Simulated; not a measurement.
**C₃H₃NO: molecular dynamics**

The run: molecular dynamics of C₃H₃NO, SMILES OC1=CC=N1. Method and program: RKS revPBE-d3bj/6-31G*.

The geometry comes from this level: PBE0-D4/def2-TZVP. Figures and captions count atoms from 1; the log counts them from 0 in places.

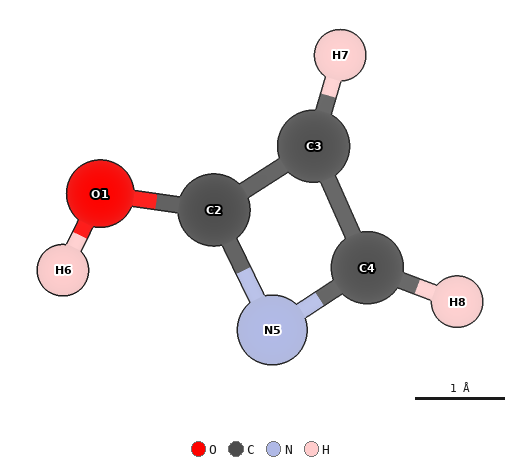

Figure 1. The structure as given in the input (ball-and-stick view, seen on its broad side; atoms are numbered from 1 in the order of the input). Bond lengths as drawn: C–C 1.34 to 1.51 Å, C–H 1.08 to 1.09 Å, C–N 1.29 to 1.51 Å, C–O 1.30 Å and H–O 0.97 Å.

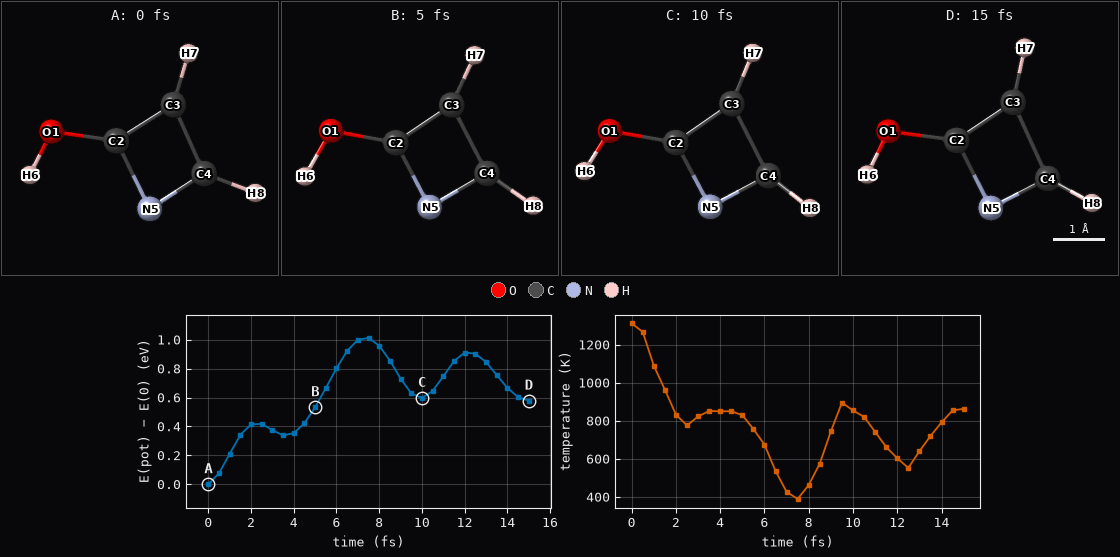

Figure 2. Frames of the molecular dynamics (ball-and-stick, seen at a tilt) above the curves, on which the letters mark them. The trajectory kept here has 31 frames over 15 fs. The temperature starts at 1312 K, ranges from 389 to 1312 K and averages 698 K over the second half. The potential energy ends 0.578 eV above its first value. After an unweighted best fit of the last frame on the first, the root-mean-square displacement is 0.23 Å.

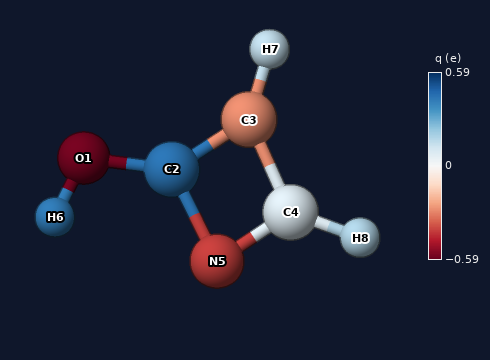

Figure 3. Mulliken charges, as the colour of each atom (ball-and-stick view, seen at a tilt; atoms are numbered from 1 in the order of the input). By element: O −0.56, C −0.27 to +0.43, N −0.40 and H +0.14 to +0.41 e.

The input and output of the run follow.

## Input
```yaml
crystal:
  periodic: [false, false, false]
  atoms:
    - {symbol: O, position_ang: [-0.096658, 1.893727, -0.126192]}
    - {symbol: C, position_ang: [0.010444, 0.596365, -0.050573]}
    - {symbol: C, position_ang: [0.956525, -0.352689, -0.132231]}
    - {symbol: C, position_ang: [-0.234712, -1.239266, 0.120567]}
    - {symbol: N, position_ang: [-1.153554, -0.336566, 0.200706]}
    - {symbol: H, position_ang: [-1.026415, 2.123438, 0.004083]}
    - {symbol: H, position_ang: [2.016919, -0.428497, -0.293766]}
    - {symbol: H, position_ang: [-0.380349, -2.313714, 0.221608]}
basis:
  gaussian: {orbitals: "6-31G*"}
hamiltonian: {xc: {name: revPBE}, dispersion: d3bj}
md: {timestep: 0.5 fs, n_steps: 30, ensemble: nvt_langevin, temperature: 1500, initial_velocities: maxwell_boltzmann, friction: 0.01, seed: 401}
```

Run as:
```bash
dft run in.yaml --threads 2 --pin off --events-out ev --progress --plain --max-ram 4352MiB
```

## What the program printed
```
Functional definition: revPBE
  name "revPBE"
  cite "Zhang & Yang, Phys. Rev. Lett. 80, 890 (1998) doi:10.1103/PhysRevLett.80.890"
  cite "Perdew, Burke & Ernzerhof, Phys. Rev. Lett. 77, 3865 (1996) doi:10.1103/PhysRevLett.77.3865"
  parameter kappa = 1.245
  parameter beta = 0.06672455060314922
  exchange = pbe_x(kappa = kappa, mu = beta*pi^2/3)
  correlation = pbe_c(beta = beta)
932 factors; their error is unknown
mean field evaluation 1: about -6683.8688 eV, gradient 5.9e1 eV
mean field evaluation 2: about -6664.7159 eV, gradient 1.0e2 eV
mean field evaluation 4: about -6691.1469 eV, gradient 7.9e0 eV
mean field evaluation 8: about -6691.2868 eV, gradient 1.1e-1 eV
mean field evaluation 16: about -6691.2063 eV, gradient 4.9e-3 eV
mean field -6691.20628408 eV, -245.8972954775 hartree, gradient 3.9e-5 eV, S^2 0.000000; 0 other end points of the search recorded, 0 dependent functions left out
the calculation of the forces begins
reference -6691.20630935 eV, -245.8972964060 hartree; 18, 18 occupied and 63, 63 virtual orbitals, 932 factors
md step     0: t =     0.00 fs  T =  1312.5 K  F+E_penalty+E_count = -6691.56424938 eV  E_kin = 1.357230 eV  (30 SCF iters)
these checks for a lower state are left out or cut short: starts, cluster_reference, orbital_swaps, neighbouring_geometries, increment
932 factors; their error is unknown
mean field -6691.12914510 eV, -245.8944606722 hartree, gradient 9.8e-6 eV, S^2 0.000000; 0 other end points of the search recorded, 0 dependent functions left out
the calculation of the forces begins
reference -6691.12917006 eV, -245.8944615895 hartree; 18, 18 occupied and 63, 63 virtual orbitals, 932 factors
md step     1: t =     0.50 fs  T =  1267.2 K  F+E_penalty+E_count = -6691.48755585 eV  E_kin = 1.310338 eV  (34 SCF iters, 3 dispersion substeps)
[... from here on the SCF iterations and repeated set-up lines of each step are left out, up to the last step ...]
md step     2: t =     1.00 fs  T =  1089.8 K  F+E_penalty+E_count = -6691.35317729 eV  E_kin = 1.126975 eV  (34 SCF iters, 3 dispersion substeps)
md step     3: t =     1.50 fs  T =   963.7 K  F+E_penalty+E_count = -6691.22193121 eV  E_kin = 0.996544 eV  (34 SCF iters, 3 dispersion substeps)
md step     4: t =     2.00 fs  T =   832.7 K  F+E_penalty+E_count = -6691.14966700 eV  E_kin = 0.861031 eV  (34 SCF iters, 3 dispersion substeps)
md step     5: t =     2.50 fs  T =   775.5 K  F+E_penalty+E_count = -6691.14657670 eV  E_kin = 0.801896 eV  (34 SCF iters, 3 dispersion substeps)
md step     6: t =     3.00 fs  T =   822.8 K  F+E_penalty+E_count = -6691.18987881 eV  E_kin = 0.850789 eV  (34 SCF iters, 3 dispersion substeps)
md step     7: t =     3.50 fs  T =   851.6 K  F+E_penalty+E_count = -6691.22556644 eV  E_kin = 0.880656 eV  (34 SCF iters, 3 dispersion substeps)
md step     8: t =     4.00 fs  T =   850.0 K  F+E_penalty+E_count = -6691.21024133 eV  E_kin = 0.878976 eV  (34 SCF iters, 3 dispersion substeps)
md step     9: t =     4.50 fs  T =   850.2 K  F+E_penalty+E_count = -6691.14116044 eV  E_kin = 0.879183 eV  (35 SCF iters, 3 dispersion substeps)
md step    10: t =     5.00 fs  T =   829.7 K  F+E_penalty+E_count = -6691.03184696 eV  E_kin = 0.857963 eV  (34 SCF iters, 3 dispersion substeps)
md step    11: t =     5.50 fs  T =   757.0 K  F+E_penalty+E_count = -6690.89922312 eV  E_kin = 0.782802 eV  (34 SCF iters, 3 dispersion substeps)
md step    12: t =     6.00 fs  T =   674.9 K  F+E_penalty+E_count = -6690.76129873 eV  E_kin = 0.697927 eV  (35 SCF iters, 3 dispersion substeps)
md step    13: t =     6.50 fs  T =   536.5 K  F+E_penalty+E_count = -6690.64149577 eV  E_kin = 0.554763 eV  (33 SCF iters, 3 dispersion substeps)
md step    14: t =     7.00 fs  T =   426.6 K  F+E_penalty+E_count = -6690.56486392 eV  E_kin = 0.441125 eV  (34 SCF iters, 3 dispersion substeps)
md step    15: t =     7.50 fs  T =   389.4 K  F+E_penalty+E_count = -6690.55195224 eV  E_kin = 0.402675 eV  (35 SCF iters, 3 dispersion substeps)
md step    16: t =     8.00 fs  T =   462.6 K  F+E_penalty+E_count = -6690.60609999 eV  E_kin = 0.478364 eV  (34 SCF iters, 3 dispersion substeps)
md step    17: t =     8.50 fs  T =   575.4 K  F+E_penalty+E_count = -6690.70823484 eV  E_kin = 0.595044 eV  (69 SCF iters, 3 dispersion substeps)
md step    18: t =     9.00 fs  T =   744.4 K  F+E_penalty+E_count = -6690.83304318 eV  E_kin = 0.769803 eV  (35 SCF iters, 3 dispersion substeps)
md step    19: t =     9.50 fs  T =   895.5 K  F+E_penalty+E_count = -6690.93522704 eV  E_kin = 0.925995 eV  (34 SCF iters, 3 dispersion substeps)
md step    20: t =    10.00 fs  T =   854.6 K  F+E_penalty+E_count = -6690.96759050 eV  E_kin = 0.883765 eV  (34 SCF iters, 3 dispersion substeps)
md step    21: t =    10.50 fs  T =   820.7 K  F+E_penalty+E_count = -6690.91909120 eV  E_kin = 0.848679 eV  (34 SCF iters, 3 dispersion substeps)
md step    22: t =    11.00 fs  T =   741.9 K  F+E_penalty+E_count = -6690.81798107 eV  E_kin = 0.767234 eV  (35 SCF iters, 3 dispersion substeps)
md step    23: t =    11.50 fs  T =   662.2 K  F+E_penalty+E_count = -6690.71214871 eV  E_kin = 0.684812 eV  (34 SCF iters, 3 dispersion substeps)
md step    24: t =    12.00 fs  T =   603.2 K  F+E_penalty+E_count = -6690.65322727 eV  E_kin = 0.623734 eV  (34 SCF iters, 3 dispersion substeps)
md step    25: t =    12.50 fs  T =   552.4 K  F+E_penalty+E_count = -6690.66062289 eV  E_kin = 0.571275 eV  (34 SCF iters, 3 dispersion substeps)
md step    26: t =    13.00 fs  T =   640.2 K  F+E_penalty+E_count = -6690.71813099 eV  E_kin = 0.662017 eV  (35 SCF iters, 3 dispersion substeps)
md step    27: t =    13.50 fs  T =   720.0 K  F+E_penalty+E_count = -6690.80824894 eV  E_kin = 0.744570 eV  (34 SCF iters, 3 dispersion substeps)
md step    28: t =    14.00 fs  T =   791.8 K  F+E_penalty+E_count = -6690.89774368 eV  E_kin = 0.818809 eV  (35 SCF iters, 3 dispersion substeps)
md step    29: t =    14.50 fs  T =   854.8 K  F+E_penalty+E_count = -6690.96054738 eV  E_kin = 0.883909 eV  (34 SCF iters, 3 dispersion substeps)
these checks for a lower state are left out or cut short: starts, cluster_reference, orbital_swaps, neighbouring_geometries, increment
932 factors; their error is unknown
mean field -6690.62543676 eV, -245.8759497322 hartree, gradient 1.1e-5 eV, S^2 0.000000; 0 other end points of the search recorded, 0 dependent functions left out
the calculation of the forces begins
reference -6690.62546299 eV, -245.8759506960 hartree; 18, 18 occupied and 63, 63 virtual orbitals, 932 factors
932 factors; their error is unknown
mean field evaluation 288: about -6690.6254 eV, gradient 8.3e-5 eV
mean field -6690.62543676 eV, -245.8759497322 hartree, gradient 1.1e-5 eV, S^2 0.000000; 1 other end points of the search recorded, 0 dependent functions left out
the calculation of the forces begins
reference -6690.62546299 eV, -245.8759506960 hartree; 18, 18 occupied and 63, 63 virtual orbitals, 932 factors
md step    30: t =    15.00 fs  T =   863.1 K  F+E_penalty+E_count = -6690.98621054 eV  E_kin = 0.892484 eV  (55 SCF iters, 3 dispersion substeps)
Total energy: -6690.98623677 eV, -245.8892088878 hartree
Atom 0 at    -0.157641     1.927486    -0.218217 Å, force    -1.072529    -0.366084     1.321167 eV/Å
Atom 1 at     0.006910     0.574259    -0.099669 Å, force    -0.311031     0.496007    -0.906968 eV/Å
Atom 2 at     1.001362    -0.338293    -0.201392 Å, force     0.032653    -0.717196     0.191213 eV/Å
Atom 3 at    -0.251619    -1.343237     0.225602 Å, force     1.715951     2.018326    -0.333136 eV/Å
Atom 4 at    -1.139764    -0.405286     0.123337 Å, force    -1.123982     0.208531     1.073743 eV/Å
Atom 5 at    -0.933643     2.197377     0.416281 Å, force     1.370628    -0.701322    -1.385896 eV/Å
Atom 6 at     2.056914    -0.327339    -0.554090 Å, force    -0.595976    -0.188654     0.528420 eV/Å
Atom 7 at    -0.362382    -2.245668     0.822317 Å, force    -0.015713    -0.749606    -0.488543 eV/Å
Dipole moment:     0.074334    -0.006770     0.239264 e Å
```

## Trajectory as extended XYZ (Å, eV, eV/Å), 12 of the 31 frames kept, from step=0 to step=30
```
8
Properties=species:S:1:pos:R:3:forces:R:3 step=0 time_fs=0.0 energy=-6691.56425 temperature=1312.5
O    -0.0967    1.8937   -0.1262    0.7138   1.2186  -0.2000
C     0.0104    0.5964   -0.0506   -0.0012  -0.0705   0.0044
C     0.9565   -0.3527   -0.1322    0.8638  -0.4478  -0.1043
C    -0.2347   -1.2393    0.1206    0.6716  -0.8176  -0.0475
N    -1.1536   -0.3366    0.2007   -1.8672   0.4154   0.2659
H    -1.0264    2.1234    0.0041   -0.7718   0.1355   0.1122
H     2.0169   -0.4285   -0.2938    0.4277  -0.0362  -0.0649
H    -0.3803   -2.3137    0.2216   -0.0365  -0.3974   0.0342
8
Properties=species:S:1:pos:R:3:forces:R:3 step=3 time_fs=1.5 energy=-6691.22193 temperature=963.7
O    -0.1004    1.8968   -0.1351    3.6828   0.2262  -0.7750
C    -0.0036    0.5969   -0.0471    0.5335   0.1703  -0.3694
C     0.9452   -0.3391   -0.1393    2.3786  -1.4468  -0.2114
C    -0.2261   -1.2624    0.1340    0.5084   3.0577  -0.3615
N    -1.1372   -0.3371    0.1915   -2.2558  -0.1047   0.4640
H    -0.9638    2.1250    0.0502   -3.9311   1.0873   0.7726
H     2.0306   -0.4946   -0.2933   -0.5883   0.4250   0.0666
H    -0.4207   -2.2419    0.3282   -0.3281  -3.4150   0.4142
8
Properties=species:S:1:pos:R:3:forces:R:3 step=5 time_fs=2.5 energy=-6691.14658 temperature=775.5
O    -0.0997    1.8982   -0.1399    3.0425   0.3082  -0.7177
C    -0.0116    0.5969   -0.0457    0.7752   0.3026  -0.5718
C     0.9401   -0.3310   -0.1438    3.0139  -1.9940  -0.2433
C    -0.2182   -1.2759    0.1404   -0.0097   3.6724  -0.3640
N    -1.1295   -0.3355    0.1875   -2.3085  -0.6103   0.5621
H    -0.9597    2.1397    0.0811   -3.3450   0.9696   0.7538
H     2.0324   -0.5284   -0.2961   -0.9153   0.6850   0.1028
H    -0.4433   -2.2330    0.4089   -0.2531  -3.3336   0.4781
8
Properties=species:S:1:pos:R:3:forces:R:3 step=8 time_fs=4.0 energy=-6691.21024 temperature=850.0
O    -0.0973    1.8991   -0.1497   -0.5132   1.3385   0.2692
C    -0.0210    0.5951   -0.0451    0.9352   0.5021  -0.7900
C     0.9393   -0.3240   -0.1507    3.0557  -2.2814  -0.2002
C    -0.2061   -1.2890    0.1453   -1.3373   1.7694   0.5601
N    -1.1234   -0.3349    0.1808   -2.2366  -1.1594   0.6762
H    -1.0004    2.1924    0.1422    0.3144  -0.2782  -0.2264
H     2.0195   -0.5520   -0.3153   -0.7517   0.8299   0.0981
H    -0.4883   -2.2653    0.5317    0.5335  -0.7209  -0.3870
8
Properties=species:S:1:pos:R:3:forces:R:3 step=11 time_fs=5.5 energy=-6690.89922 temperature=757.0
O    -0.0974    1.9014   -0.1620   -2.4627   1.9451   1.0572
C    -0.0298    0.5951   -0.0464    1.3781   0.2031  -0.9990
C     0.9465   -0.3224   -0.1582    1.3328  -1.8103   0.1406
C    -0.1985   -1.3016    0.1522   -2.2590   0.4577   1.4796
N    -1.1210   -0.3386    0.1717   -2.0910  -1.4828   0.8058
H    -1.0419    2.2396    0.1995    2.3193  -1.1327  -1.0187
H     1.9808   -0.5510   -0.3455    0.5625   0.6157  -0.0882
H    -0.5316   -2.3100    0.6495    1.2200   1.2044  -1.3773
8
Properties=species:S:1:pos:R:3:forces:R:3 step=14 time_fs=7.0 energy=-6690.56486 temperature=426.6
O    -0.1025    1.9053   -0.1733   -2.7710   2.0508   1.3135
C    -0.0341    0.5957   -0.0510    1.6382  -0.1767  -1.1182
C     0.9556   -0.3223   -0.1670   -1.4571  -1.0907   0.7714
C    -0.1999   -1.3151    0.1638   -2.3033   0.3764   1.7902
N    -1.1202   -0.3455    0.1638   -1.9476  -1.5720   0.9397
H    -1.0446    2.2782    0.2359    2.7095  -1.4873  -1.3098
H     1.9348   -0.5371   -0.3751    2.7389   0.1514  -0.5291
H    -0.5465   -2.3264    0.7430    1.3924   1.7479  -1.8577
8
Properties=species:S:1:pos:R:3:forces:R:3 step=16 time_fs=8.0 energy=-6690.60610 temperature=462.6
O    -0.1080    1.9072   -0.1801   -2.4137   1.9346   1.2368
C    -0.0353    0.5959   -0.0538    1.7233  -0.3808  -1.1854
C     0.9596   -0.3221   -0.1735   -1.9330  -0.9448   0.9425
C    -0.2040   -1.3233    0.1716   -1.9895   0.7166   1.6819
N    -1.1195   -0.3517    0.1593   -1.9205  -1.4928   1.0222
H    -1.0203    2.2881    0.2460    2.3784  -1.4469  -1.2534
H     1.9332   -0.5299   -0.4012    2.8593   0.1068  -0.5849
H    -0.5393   -2.3067    0.7783    1.2956   1.5073  -1.8598
8
Properties=species:S:1:pos:R:3:forces:R:3 step=19 time_fs=9.5 energy=-6690.93523 temperature=895.5
O    -0.1216    1.9117   -0.1882   -0.4617   0.7389   0.4210
C    -0.0321    0.5896   -0.0585    1.5172  -0.0400  -1.2719
C     0.9650   -0.3208   -0.1846   -0.2174  -1.3848   0.5780
C    -0.2132   -1.3351    0.1843   -1.1683   1.6771   1.0142
N    -1.1188   -0.3637    0.1527   -1.8421  -1.2247   1.1026
H    -0.9481    2.2646    0.2501    0.4481  -0.6146  -0.4234
H     1.9825   -0.5148   -0.4484    0.7954   0.4373  -0.0774
H    -0.5158   -2.2514    0.7979    0.9289   0.4108  -1.3430
8
Properties=species:S:1:pos:R:3:forces:R:3 step=22 time_fs=11.0 energy=-6690.81798 temperature=741.9
O    -0.1347    1.9161   -0.1932    2.8999  -1.1096  -1.5107
C    -0.0246    0.5839   -0.0660    1.0767   0.3185  -1.2627
C     0.9711   -0.3209   -0.1932    1.6786  -1.7104   0.0239
C    -0.2226   -1.3466    0.1971    0.0021   3.8023  -0.5546
N    -1.1209   -0.3763    0.1437   -1.5719  -0.9681   1.1413
H    -0.8744    2.2337    0.2557   -2.8760   0.8761   1.5093
H     2.0571   -0.4794   -0.5063   -1.4108   0.6030   0.5864
H    -0.4707   -2.1886    0.7904    0.2014  -1.8118   0.0672
8
Properties=species:S:1:pos:R:3:forces:R:3 step=25 time_fs=12.5 energy=-6690.66062 temperature=552.4
O    -0.1444    1.9187   -0.2016    2.3679  -1.1355  -1.3049
C    -0.0134    0.5794   -0.0759    0.5037   0.4331  -1.1893
C     0.9795   -0.3266   -0.1970    2.1894  -1.5701  -0.2392
C    -0.2339   -1.3534    0.2082    1.0062   5.6658  -2.0710
N    -1.1281   -0.3882    0.1338   -1.2009  -0.6574   1.1350
H    -0.8747    2.2124    0.2976   -2.2718   0.6391   1.2928
H     2.1030   -0.4276   -0.5451   -2.2457   0.4002   0.9239
H    -0.4214   -2.1541    0.7909   -0.3488  -3.7752   1.4528
8
Properties=species:S:1:pos:R:3:forces:R:3 step=27 time_fs=13.5 energy=-6690.80825 temperature=720.0
O    -0.1489    1.9220   -0.2089    0.5536  -0.6274  -0.0480
C    -0.0049    0.5768   -0.0851    0.1037   0.4994  -1.0853
C     0.9864   -0.3321   -0.1978    1.7833  -1.3043  -0.2097
C    -0.2409   -1.3523    0.2160    1.2957   5.0867  -1.8870
N    -1.1334   -0.3959    0.1291   -1.0729  -0.3498   1.1157
H    -0.9009    2.2058    0.3445   -0.3802  -0.1009   0.0166
H     2.0974   -0.3905   -0.5566   -2.0010   0.1684   0.9112
H    -0.3972   -2.1686    0.8014   -0.2822  -3.3721   1.1866
8
Properties=species:S:1:pos:R:3:forces:R:3 step=30 time_fs=15.0 energy=-6690.98621 temperature=863.1
O    -0.1576    1.9275   -0.2182   -1.0725  -0.3661   1.3212
C     0.0069    0.5743   -0.0997   -0.3110   0.4960  -0.9070
C     1.0014   -0.3383   -0.2014    0.0327  -0.7172   0.1912
C    -0.2516   -1.3432    0.2256    1.7160   2.0183  -0.3331
N    -1.1398   -0.4053    0.1233   -1.1240   0.2085   1.0737
H    -0.9336    2.1974    0.4163    1.3706  -0.7013  -1.3859
H     2.0569   -0.3273   -0.5541   -0.5960  -0.1887   0.5284
H    -0.3624   -2.2457    0.8223   -0.0157  -0.7496  -0.4885
```

## Key numbers

```json
{"quantity": "outcome", "value": "finished"}
{"quantity": "mean temperature over the second half", "value": "698 K"}
{"quantity": "trajectory", "value": "30 steps, 15 fs"}
{"quantity": "ensemble", "value": "nvt_langevin"}
{"quantity": "temperature in the input", "value": "1500 K"}
{"quantity": "time step", "value": "0.5 fs"}
{"quantity": "potential energy (last step)", "value": "−6690.9862 eV"}
{"quantity": "mean-field energy (last step)", "value": "−6690.6255 eV"}
{"quantity": "dispersion energy (last step)", "value": "−0.3608 eV"}
{"quantity": "SCF solution under orbital rotations (last step)", "value": "stable"}
{"quantity": "largest force (length of the vector) (last step)", "value": "2.670 eV/Å"}
{"quantity": "dipole moment (last step)", "value": "1.20 D"}
{"quantity": "hardware", "value": "2 threads of Arm Neoverse V1, 23 GiB of memory available, shared host"}
{"quantity": "wall time", "value": "37 s (CPU time 70 s)"}
{"quantity": "peak memory", "value": "0.14 GiB"}
```

## Remarks

So short a trajectory is not equilibrated. The logged temperature at the start can lie below the typed one, since it is counted over all degrees of freedom. The mean temperature stays far from the 1500 K of the thermostat over the second half: the run isn't equilibrated.
